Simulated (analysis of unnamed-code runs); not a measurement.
# Formation energy of Ge_Al in Al₂O₃

Ge on an Al site (Ge_Al) in Al₂O₃ (R3̄c), in a supercell of 80 atoms, by PBEsol in Quantum ESPRESSO. Formation energies are given with chemical potentials of the pure elements. For Al that is the Al-rich limit. Other conditions shift all charge states alike, by an amount that depends on the compounds of Ge too. The solid line is the lowest formation energy, dotted lines continue each charge state, and the slope is the charge.

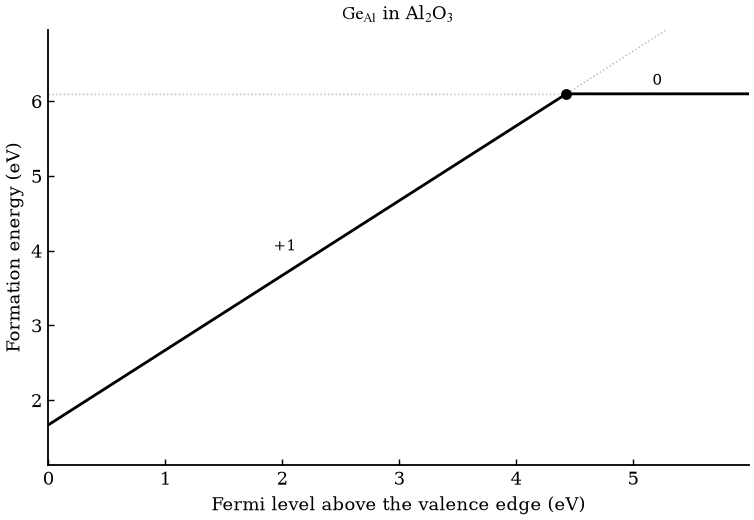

As the Fermi level rises through the gap, the lowest state goes +1 → 0. The transition level is ε(+1/0) = 4.43 eV, counted from the valence edge.

Charge states from +1 to 0 were run. Charged states carry corrections for the periodic images and the potential's zero, of up to 0.33 eV. PBEsol gives a gap of 5.99 eV, probably less than the measured one, and it can misplace deep levels by an eV or more. The chemical potential of Ge is that of the pure element; where a compound with the host's elements holds it more firmly, the true limit is lower, which raises all these energies alike and leaves the levels alone.

Unless a measurement is named, the values are calculated.

Measured cost of this study's runs, whether or not they are used above (Quantum ESPRESSO's pw.x and pp.x, relaxation of atoms and post-processing, Al31GeO48, 80 atoms), all on 4 MPI ranks of Arm Neoverse V1, shared host:

| level | charge | cutoff | wall time |
| --- | --- | --- | --- |
| PBEsol | +1 | 367.4 eV | 6.3 min |
| PBEsol, spin-polarised | 0 | 367.4 eV | 15 min |
| PBEsol | +1 | 544.2 eV | 2.6 min |
| PBEsol, spin-polarised | 0 | 544.2 eV | 7.1 min |
